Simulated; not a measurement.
# ScB2N3: from a guess to a relaxed structure, part 4 of 4

Aim: relax a trial structure of ScB2N3 and see where it ends.

DFT PBE, scalar-relativistic, plane waves, PAW.

### 6 Spin check on a coarse mesh

input.yaml

```yaml
crystal:
  lattice:
    - [2.6581107596, 0.0, 0.0]
    - [-1.3290553798, 2.3019914439, 0.0]
    - [0.0, 0.0, 14.3265762409]
  atoms:
    - { symbol: Sc, position: [0.0, 0.0, 0.75] }
    - { symbol: Sc, position: [0.0, 0.0, 0.25] }
    - { symbol: B, position: [0.3333333333, 0.6666666667, 0.413209919] }
    - { symbol: B, position: [0.6666666667, 0.3333333333, 0.913209919] }
    - { symbol: B, position: [0.3333333333, 0.6666666667, 0.086790081] }
    - { symbol: B, position: [0.6666666667, 0.3333333333, 0.586790081] }
    - { symbol: "N", position: [0.6666666667, 0.3333333333, 0.3623635036], spin: 1.0 }
    - { symbol: "N", position: [0.3333333333, 0.6666666667, 0.8623635036], spin: 1.0 }
    - { symbol: "N", position: [0.3333333333, 0.6666666667, 0.6376364964], spin: 1.0 }
    - { symbol: "N", position: [0.6666666667, 0.3333333333, 0.1376364964], spin: 1.0 }
    - { symbol: "N", position: [0.0, 0.0, 0.5], spin: 1.0 }
    - { symbol: "N", position: [0.0, 0.0, 0.0], spin: 1.0 }
basis:
  ecutwfc: 420
kpoints:
  mp_grid: { grid: [6, 6, 2] }
hamiltonian:
  xc: pbe
scf:
  occupations: { method: gaussian, width: 0.1 }
  lower_state_search: "off"
output:
  forces: true
  stress: true
  eigenvalues: true
  populations: true
magnetization:
  spin_polarized: true
```

Run with:

```sh
> dft run input.yaml --threads 1 --pin off --max-ram 2560MiB --backend cpu --events-out ev --progress --plain --runs-dir out
```

What it wrote, cut to the lines that bear on the results:

```text
[...]
SCF converged after 21 iterations
Magnetization: 0.0000 μB (32.0000 up, 32.0000 down)
Absolute magnetization: 0.0000 μB (∫|ρ↑−ρ↓|, with the PAW one-centre terms)
Spin contamination: 0.0000 ħ² per cell (⟨S²⟩ above its minimum at these occupations)
[...]
Free energy (F): -7196.849774 eV
[...]
E sigma→0 (E₀):  -7196.842199 eV
Entropy (-TS):   -0.015151 eV (-1.263 meV/atom)
Fermi energy:    13.987062 eV
[...]
  site symbol       q [e]    m [muB]
     0     Sc     10.3128     0.0000
     1     Sc     10.3128     0.0000
     2      B      2.6744     0.0000
     3      B      2.6744     0.0000
     4      B      2.6744     0.0000
     5      B      2.6744     0.0000
     6      N      5.4408    -0.0000
     7      N      5.4408    -0.0000
     8      N      5.4408    -0.0000
     9      N      5.4408    -0.0000
    10      N      5.3451    -0.0000
    11      N      5.3451    -0.0000
  spilling = 0.003489 (of n_electrons = 64.000000)
```

Run time: 30 s. Hardware: 1 thread of Arm Neoverse N1, shared host; peak memory 0.41 GiB.

By site:

```
atom  Löwdin electrons
 Sc1             10.31
 Sc2             10.31
  B3              2.67
  B4              2.67
  B5              2.67
  B6              2.67
  N7              5.44
  N8              5.44
  N9              5.44
 N10              5.44
 N11              5.35
 N12              5.35
```

The Löwdin counts miss 0.22 of the 64 electrons, which the atomic orbitals do not span, so they are no charges.

The same cell is solved with trial moments on N. The largest site moment that stays is 0.00 μB and the cell's total 0.00 μB. The workflow keeps spin only above 0.25 μB on a site, so the next run goes without spin.

### 7 Full relaxation

The end of the coarse run is made exact in the group found at a tolerance of 0.06 Å and reduced to its primitive cell.

input.yaml

```yaml
crystal:
  lattice:
    - [2.6581107596, 0.0, 0.0]
    - [-1.3290553798, 2.3019914439, 0.0]
    - [0.0, 0.0, 14.3265762409]
  atoms:
    - { symbol: Sc, position: [0.0, 0.0, 0.75] }
    - { symbol: Sc, position: [0.0, 0.0, 0.25] }
    - { symbol: B, position: [0.3333333333, 0.6666666667, 0.413209919] }
    - { symbol: B, position: [0.6666666667, 0.3333333333, 0.913209919] }
    - { symbol: B, position: [0.3333333333, 0.6666666667, 0.086790081] }
    - { symbol: B, position: [0.6666666667, 0.3333333333, 0.586790081] }
    - { symbol: "N", position: [0.6666666667, 0.3333333333, 0.3623635036] }
    - { symbol: "N", position: [0.3333333333, 0.6666666667, 0.8623635036] }
    - { symbol: "N", position: [0.3333333333, 0.6666666667, 0.6376364964] }
    - { symbol: "N", position: [0.6666666667, 0.3333333333, 0.1376364964] }
    - { symbol: "N", position: [0.0, 0.0, 0.5] }
    - { symbol: "N", position: [0.0, 0.0, 0.0] }
basis:
  ecutwfc: 420
kpoints:
  mp_grid: { grid: [18, 18, 4] }
hamiltonian:
  xc: pbe
scf:
  occupations: { method: gaussian, width: 0.1 }
output:
  forces: true
  stress: true
  eigenvalues: true
relax:
  adjacent_minimum: "off"
  f_tol: 0.01
  max_steps: 80
  cell: { stress_tol: 0.05 }
```

Run with:

```sh
> dft run input.yaml --threads 1 --pin off --max-ram 2560MiB --backend cpu --events-out ev --progress --plain --runs-dir out
```

What it wrote:

```text
Warning: RAYON_NUM_THREADS=1 ignored (pool sized by the plan → 1); use --threads N
Engine: dft, aarch64-unknown-linux-gnu
Pseudopotentials: kind: paw
Pseudopotential: Sc, paw, valence charge 11, recommended cutoff 420 eV (normal), Sc.paw
Pseudopotential: B, paw, valence charge 3, recommended cutoff 420 eV (normal), B.paw
Pseudopotential: N, paw, valence charge 5, recommended cutoff 420 eV (normal), N.paw
Functional definition: PBE
  parameter kappa = 0.804
  parameter beta = 0.06672455060314922
  exchange = pbe_x(kappa = kappa, mu = beta*pi^2/3)
  correlation = pbe_c(beta = beta)
Crystal: 12 atoms, lattice volume = 87.664 Å³
Basis set: ecut = 420 eV, 1757 PW (Γ), exchange–correlation on 36×36×192 points (8 copies of the dense FFT grid, shifted against one another)
Bands: 44, of which v1, the nominal top of the filled ones, is band 32 counted from 1 (31 counted from 0)
Symmetry: 24 space group operations
Space group: P63/mmc (ITA 194), of the structure as read, at distance tolerance 4.4e-5 Å
k-points: 111 of 1296
Non-local potential: Sc, projectors of the file, l = 0: 3, l = 1: 2, l = 2: 3, l = 3: 1
Non-local potential: B, projectors of the file, l = 0: 2, l = 1: 2, l = 2: 1
Non-local potential: N, projectors of the file, l = 0: 2, l = 1: 2, l = 2: 1
PAW form: soft (Blöchl's): semilocal exchange-correlation on the pseudo side does not see the compensation charge
PAW one-centre angular grid: Sc, 590 points (default); XC on 64 Gauss nodes
PAW one-centre angular grid: B, 110 points (default); XC on 64 Gauss nodes
PAW one-centre angular grid: N, 110 points (default); XC on 64 Gauss nodes
Initial density: superposition of atomic densities (neutral atoms: chi_scale 0, normalization atom), corrected by the library's trained network
Initial wavefunctions: pseudopotential atomic-orbital guess
Functional: x = pbe(κ = 0.804, μ = 0.2195149727645171), c = pbe(β = 0.06672455060314922)
SCF iter   1: F=—  HF=-7196.917727 eV  |F-HF|=—  |Δ(HF+E_count)|=         —  Δρ=3.39e-2  dr2=3.22e0  ethr=1.77e-3  ⟨swp⟩=5.2  Hψ=19266  notcnv=0  defer=197
preconditioner: auto → Kerker (q_TF=auto, 2.589 Å⁻¹)  [metal: Δε(μ)=0.014 eV  Ē_g=15.055 eV  σ=0.100 eV  W_gap=0.08  n_scr=10 (ndim 8)  ℏωp=30.7 eV  f_vac=0.000  D(μ)=6.31/eV (n_scr^D=82)]
SCF iter   2: F=—  HF=-7196.811339 eV  |F-HF|=—  |Δ(HF+E_count)|=   1.06e-1  Δρ=1.53e-2  dr2=7.97e-1  ethr=1.77e-3  ⟨swp⟩=1.0  Hψ=5772  notcnv=0  defer=213
SCF iter   3: F=—  HF=-7196.774827 eV  |F-HF|=—  |Δ(HF+E_count)|=   3.65e-2  Δρ=2.86e-3  dr2=1.20e-2  ethr=1.25e-3  ⟨swp⟩=1.8  Hψ=4682  notcnv=0  defer=226
SCF iter   4: F=—  HF=-7196.773664 eV  |F-HF|=—  |Δ(HF+E_count)|=   1.16e-3  Δρ=6.31e-4  dr2=5.62e-4  ethr=1.88e-5  ⟨swp⟩=1.7  Hψ=5336  notcnv=0  defer=236
SCF iter   5: F=—  HF=-7196.773638 eV  |F-HF|=—  |Δ(HF+E_count)|=   2.61e-5  Δρ=1.82e-4  dr2=3.54e-5  ethr=8.78e-7  ⟨swp⟩=2.6  Hψ=7712  notcnv=0  defer=236
SCF iter   6: F=—  HF=-7196.773554 eV  |F-HF|=—  |Δ(HF+E_count)|=   8.46e-5  Δρ=5.15e-5  dr2=3.09e-6  ethr=5.53e-8  ⟨swp⟩=2.0  Hψ=7111  notcnv=0  defer=412
SCF iter   7: F=—  HF=-7196.773553 eV  |F-HF|=—  |Δ(HF+E_count)|=   5.16e-7  Δρ=1.36e-5  dr2=2.22e-7  ethr=4.83e-9  ⟨swp⟩=2.2  Hψ=6614  notcnv=0  defer=414
SCF iter   8: F=-7196.773553 eV  HF=-7196.773553 eV  |F-HF|=2.66e-9  |Δ(HF+E_count)|=   2.53e-8  Δρ=2.37e-6  dr2=6.66e-9  ethr=1.56e-10  ⟨swp⟩=9.9  Hψ=18922  notcnv=0
SCF 1 converged in 8 iterations: F = -7196.773553 eV  dr2 = 6.66e-9
relax step   1: F+E_penalty+E_count = -7196.77355297 eV  Δ(F+E_penalty+E_count) = +0.000e0 eV  max|allowed force component| = 2.024e-2 eV/Å  Δτ_max = 0.0000 Å  P = -0.007 GPa  Ω = 87.664 Å³  (8 SCF iters, dr2 threshold 1.00e-7 eV, accepted)
[... from here on, the SCF cycles and remarks between the steps are left out ...]
relax step   2: F+E_penalty+E_count = -7196.77414438 eV  Δ(F+E_penalty+E_count) = -5.914e-4 eV  max|allowed force component| = 1.203e-1 eV/Å  Δτ_max = 0.0027 Å  P = +0.055 GPa  Ω = 87.648 Å³  energy of the carried Pulay correction = +7.432e-5 eV  (6 SCF iters, dr2 threshold 1.20e-6 eV, accepted)
relax step   3: F+E_penalty+E_count = -7196.77540541 eV  Δ(F+E_penalty+E_count) = -1.261e-3 eV  max|allowed force component| = 5.739e-2 eV/Å  Δτ_max = 0.0019 Å  P = -0.011 GPa  Ω = 87.654 Å³  energy of the carried Pulay correction = +4.691e-5 eV  (6 SCF iters, dr2 threshold 1.20e-6 eV, accepted)
relax step   4: F+E_penalty+E_count = -7196.77645485 eV  Δ(F+E_penalty+E_count) = -1.049e-3 eV  max|allowed force component| = 5.249e-2 eV/Å  Δτ_max = 0.0023 Å  P = +0.015 GPa  Ω = 87.621 Å³  energy of the carried Pulay correction = +2.007e-4 eV  (6 SCF iters, dr2 threshold 2.06e-7 eV, accepted)
relax step   5: F+E_penalty+E_count = -7196.79965685 eV  Δ(F+E_penalty+E_count) = -2.320e-2 eV  max|allowed force component| = 1.096e-1 eV/Å  Δτ_max = 0.0580 Å  P = -0.238 GPa  Ω = 87.263 Å³  energy of the carried Pulay correction = +1.899e-3 eV  (8 SCF iters, dr2 threshold 1.72e-7 eV, accepted)
relax step   6: F+E_penalty+E_count = -7196.79037289 eV  Δ(F+E_penalty+E_count) = +9.284e-3 eV  max|allowed force component| = 4.127e-1 eV/Å  Δτ_max = 0.0779 Å  P = +2.646 GPa  Ω = 86.421 Å³  energy of the carried Pulay correction = +5.923e-3 eV  (7 SCF iters, dr2 threshold 1.20e-6 eV, rejected (line search))
relax step   7: F+E_penalty+E_count = -7196.80585702 eV  Δ(F+E_penalty+E_count) = -6.200e-3 eV  max|allowed force component| = 1.457e-1 eV/Å  Δτ_max = 0.0145 Å  P = +0.153 GPa  Ω = 87.160 Å³  energy of the carried Pulay correction = +2.387e-3 eV  (10 SCF iters, accepted)
relax step   8: F+E_penalty+E_count = -7196.82843036 eV  Δ(F+E_penalty+E_count) = -2.257e-2 eV  max|allowed force component| = 2.226e-1 eV/Å  Δτ_max = 0.0351 Å  P = -0.016 GPa  Ω = 87.182 Å³  energy of the carried Pulay correction = +2.286e-3 eV  (7 SCF iters, dr2 threshold 1.20e-6 eV, accepted)
relax step   9: F+E_penalty+E_count = -7195.85560816 eV  Δ(F+E_penalty+E_count) = +9.728e-1 eV  max|allowed force component| = 2.714e0 eV/Å  Δτ_max = 0.1177 Å  P = +5.319 GPa  Ω = 86.810 Å³  energy of the carried Pulay correction = +4.057e-3 eV  (6 SCF iters, dr2 threshold 1.20e-6 eV, rejected (line search))
relax step  10: F+E_penalty+E_count = -7196.83648984 eV  Δ(F+E_penalty+E_count) = -8.059e-3 eV  max|allowed force component| = 9.161e-2 eV/Å  Δτ_max = 0.0097 Å  P = -0.344 GPa  Ω = 87.206 Å³  energy of the carried Pulay correction = +2.171e-3 eV  (10 SCF iters, accepted)
relax step  11: F+E_penalty+E_count = -7196.83951395 eV  Δ(F+E_penalty+E_count) = -3.024e-3 eV  max|allowed force component| = 2.203e-2 eV/Å  Δτ_max = 0.0084 Å  P = +0.069 GPa  Ω = 87.049 Å³  energy of the carried Pulay correction = +2.917e-3 eV  (6 SCF iters, dr2 threshold 1.20e-6 eV, accepted)
relax step  12: F+E_penalty+E_count = -7196.83948497 eV  Δ(F+E_penalty+E_count) = +2.898e-5 eV  max|allowed force component| = 3.094e-3 eV/Å  Δτ_max = 0.0008 Å  P = -0.003 GPa  Ω = 87.073 Å³  energy of the carried Pulay correction = +2.802e-3 eV  (6 SCF iters, dr2 threshold 2.58e-7 eV, accepted)
relax step  13: F+E_penalty+E_count = -7196.84218673 eV  Δ(F+E_penalty+E_count) = -2.702e-3 eV  max|allowed force component| = 2.648e-3 eV/Å  Δτ_max = 0.0000 Å  P = -0.018 GPa  Ω = 87.073 Å³  stress off target by 3.60e-1 GPa  SCF on the basis re-selected at this cell (its energy is not comparable with the rows above)  (6 SCF iters)
relax step  14: F+E_penalty+E_count = -7196.84230315 eV  Δ(F+E_penalty+E_count) = -1.164e-4 eV  max|allowed force component| = 2.168e-3 eV/Å  Δτ_max = 0.0006 Å  P = +0.014 GPa  Ω = 87.072 Å³  energy of the carried Pulay correction = +1.934e-5 eV  (6 SCF iters, dr2 threshold 3.24e-7 eV, accepted)
relax step  15: F+E_penalty+E_count = -7196.84232632 eV  Δ(F+E_penalty+E_count) = -2.317e-5 eV  max|allowed force component| = 2.157e-3 eV/Å  Δτ_max = 0.0000 Å  P = +0.013 GPa  Ω = 87.072 Å³  stress off target by 2.65e-2 GPa  SCF on the basis re-selected at this cell (its energy is not comparable with the rows above)  (7 SCF iters)
basis re-selected at this cell: Δ(F+E_penalty+E_count) = -2.317e-5 eV, ΔP = -0.001 GPa vs the last step (what re-selecting the basis moved, of the pressure what is left beyond the Pulay correction that the steps carried, after the strain that the cell walked since its last selection, with what the two solves' SCF thresholds leave and, on support functions, any second-order correction that the steps lacked; it is no measure of the basis error at this ecutwfc). This SCF's stress stands 2.65e-2 GPa from its target on what of the cell is left free (relax.cell.stress_tol is 5.00e-2 GPa) and its largest allowed force component is 2.16e-3 eV/Å (relax.f_tol is 1.00e-2 eV/Å): within both
SCF converged after 7 iterations
Free energy (F): -7196.842326 eV
Harris-Foulkes:  -7196.842326 eV  (|F-HF|=0.00e0)
Internal energy: -7196.834018 eV  (E = F + TS)
E sigma→0 (E₀):  -7196.838172 eV
Entropy (-TS):   -0.008308 eV (-0.692 meV/atom)
Fermi energy:    13.935500 eV
--- Per-component energies (eV) ---
  E_band       = 19.811787
  E_kinetic    = 1508.262703
  E_local      = -2277.768149  (includes V_loc(G=0)·N_el)
  E_nonlocal   = 481.940472
  E_hartree    = 770.250580
  E_xc         = -702.082179
  E_vxc        = -876.357889  (∫ρ·V_xc dr)
  E_paw        = -2987.647017  (= ΣΔE_a)
  E_vpaw       = -356.767072  (= ΣTr[D̂ρ^β])
  E_aug_tail   = 0.000561  (compensation charges beyond the density's cutoff)
  E_ewald      = -3989.790989
  E_smearing   = -0.008308  (= −TS)
  E_closure    = 0.000000  (closes the sum)
  Σ components = -7196.842326   (vs F -7196.842326, Δ=0.00e0)
--- Forces (eV/Å), atoms counted from 1 ---
  atom   1  Sc    -0.00000000     0.00000000     0.00000000
  atom   2  Sc     0.00000000    -0.00000000    -0.00000000
  atom   3  B     -0.00000000     0.00000000    -0.00215702
  atom   4  B      0.00000000    -0.00000000    -0.00215702
  atom   5  B     -0.00000000     0.00000000     0.00215702
  atom   6  B      0.00000000    -0.00000000     0.00215702
  atom   7  N      0.00000000    -0.00000000    -0.00053723
  atom   8  N     -0.00000000     0.00000000    -0.00053723
  atom   9  N     -0.00000000     0.00000000     0.00053723
  atom  10  N      0.00000000    -0.00000000     0.00053723
  atom  11  N      0.00000000     0.00000000     0.00000000
  atom  12  N     -0.00000000     0.00000000    -0.00000000
  max |Σ_I F_I| component: 7.40e-17 eV/Å
--- Stress (GPa, compression-positive) ---
        0.026500       0.000000       0.000000
       -0.000000       0.026500      -0.000000
        0.000000      -0.000000      -0.012833
  P = ⅓ Tr σ = 0.0134 GPa (0.134 kbar)
--- Band table (eV; the first three rows and the last of 111) ---
  k-point 0: bands = ["-35.2986", "-35.2986", "-14.1781", "-14.1767", "-13.1826", "-13.1826", "-13.1826", "-13.1826", "-5.1157", "-4.7307", "-3.8192", "-2.9208", "-1.1477", "-0.3637", "5.6865", "7.1802", "8.2765", "11.0615", "11.6961", "11.7833", "11.7833", "11.8421", "11.8421", "12.3112", "12.3112", "12.3914", "12.3914", "13.7064", "13.7064", "13.7294", "13.7294", "14.1886", "14.7306", "15.6081", "16.6241", "16.6241", "16.7523", "16.7523", "17.7083", "17.7083", "18.1945", "18.1945", "19.0018", "19.3767"]
[... 3 lines left out ...]
--- Relaxed structure (13 steps of the walk, 11 accepted, 2 SCFs on fresh bases) ---
  F+E_penalty+E_count = -7196.84232632 eV   max|allowed force component| = 2.157e-3 eV/Å   (the final SCF, on the basis selected at the relaxed cell)
  cell:  # Å, volume = 87.0722 Å³
    - [2.7099598487062253, 3.5334582824943085e-33, 3.74533373242135e-34]
    - [-1.3549799243531127, 2.346894072215425, -1.118748906333631e-33]
    - [5.693612969510356e-34, -5.79713320531963e-33, 13.690622716129306]
  atoms:
    - { symbol: Sc, position: [-3.439053425016393e-33, -3.6565079749740443e-33, 0.75] }
    - { symbol: Sc, position: [2.9221713339806485e-33, 1.5306380011232407e-33, 0.25] }
    - { symbol: B, position: [0.3333333333333333, 0.6666666666666666, 0.4214688598832711] }
    - { symbol: B, position: [0.6666666666666666, 0.3333333333333333, 0.9214688598832714] }
    - { symbol: B, position: [0.3333333333333333, 0.6666666666666666, 0.07853114011672883] }
    - { symbol: B, position: [0.6666666666666666, 0.3333333333333333, 0.5785311401167287] }
    - { symbol: N, position: [0.6666666666666666, 0.3333333333333333, 0.3579692258000959] }
    - { symbol: N, position: [0.3333333333333333, 0.6666666666666666, 0.8579692258000955] }
    - { symbol: N, position: [0.3333333333333333, 0.6666666666666666, 0.6420307741999045] }
    - { symbol: N, position: [0.6666666666666666, 0.3333333333333333, 0.14203077419990415] }
    - { symbol: N, position: [-1.8691532742336793e-33, 3.889778484539796e-34, 0.5] }
    - { symbol: N, position: [1.7113808421800948e-34, 1.0234271546701798e-33, -1.2865207026668997e-19] }
```

It took 12 min on 1 thread of Arm Neoverse N1, shared host; peak memory 0.59 GiB.

The steps of the relaxation:

| step | energy from step 1 (eV/cell) | largest force component (eV/Å) | pressure (GPa) | volume (Å³) |
| --- | --- | --- | --- | --- |
| 1 | 0.0000 | 0.0202 | -0.01 | 87.66 |
| 2 | -0.0006 | 0.1203 | 0.05 | 87.65 |
| 3 | -0.0019 | 0.0574 | -0.01 | 87.65 |
| 4 | -0.0029 | 0.0525 | 0.02 | 87.62 |
| 5 | -0.0261 | 0.1096 | -0.24 | 87.26 |
| 6 | -0.0168 | 0.4127 | 2.65 | 86.42 |
| 7 | -0.0323 | 0.1457 | 0.15 | 87.16 |
| 8 | -0.0549 | 0.2226 | -0.02 | 87.18 |
| 9 | 0.9179 | 2.7143 | 5.32 | 86.81 |
| 10 | -0.0629 | 0.0916 | -0.34 | 87.21 |
| 11 | -0.0660 | 0.0220 | 0.07 | 87.05 |
| 12 | -0.0659 | 0.0031 | 0.00 | 87.07 |
| 13 | -0.0686 | 0.0026 | -0.02 | 87.07 |
| 14 | -0.0688 | 0.0022 | 0.01 | 87.07 |
| 15 | -0.0688 | 0.0022 | 0.01 | 87.07 |

Step 1 is the start. Steps 13, 15 each repeat the geometry before them on a plane-wave basis chosen anew, so the energy can jump there without any move. Steps 6, 9 were tried and not accepted.

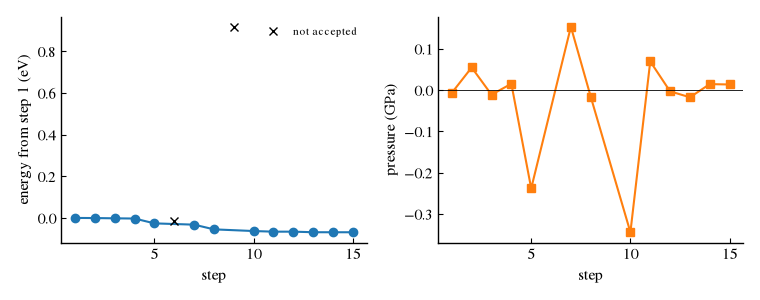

Energy and pressure along the relaxation.

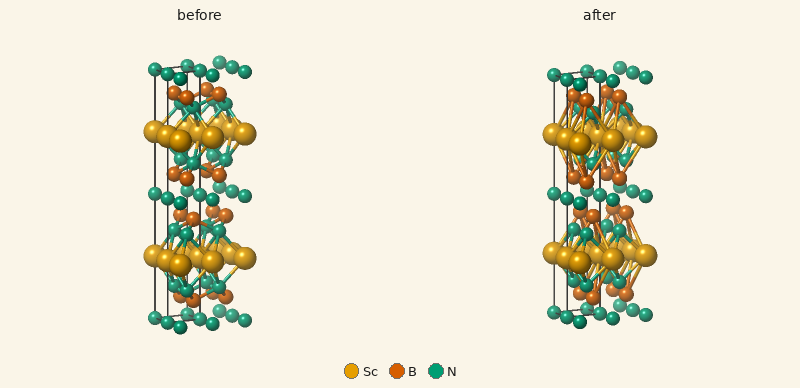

Before and after, at one scale.

|  | before | after | change |
| --- | --- | --- | --- |
| a (Å) | 2.658 | 2.710 | +2.0 % |
| b (Å) | 2.658 | 2.710 | +2.0 % |
| c (Å) | 14.327 | 13.691 | -4.4 % |
| volume (Å³/atom) | 7.31 | 7.26 | -0.7 % |
| shortest distance (Å) | 1.699 | 1.790 | +5.4 % |
| space group (0.01 Å) | P6_3/mmc | P6_3/mmc | same |

Forces and stress were held to the start's 24 operations: a distortion of lower symmetry was not tested.

### 8 Results

What follows sums up all 4 parts. Changes of volume or cell count from the first structure of part 1.

```
                                                              quantity                                                                        value
                                symmetry at the end (tolerance 0.05 Å)                                               space group P6_3/mmc (No. 194)
                                                     conventional cell  a = 2.710 Å, b = 2.710 Å, c = 13.691 Å, α = 90.00°, β = 90.00°, γ = 120.00°
                                                                volume                                                                 7.26 Å³/atom
energy over the elements (uncorrected; H, N, O, F and Cl as molecules)                                                                +0.21 eV/atom
                                                       gap on the mesh                                                                 none (metal)
```

What this shows: The space group P6_3/mmc (No. 194) is kept, and the volume per atom shrinks by 26.0 % from the first guess. With a positive formation energy it can't be a ground state. No finished test with a distortion of lower symmetry is shown, so the end may be a saddle point. Other magnetic orders were not searched.
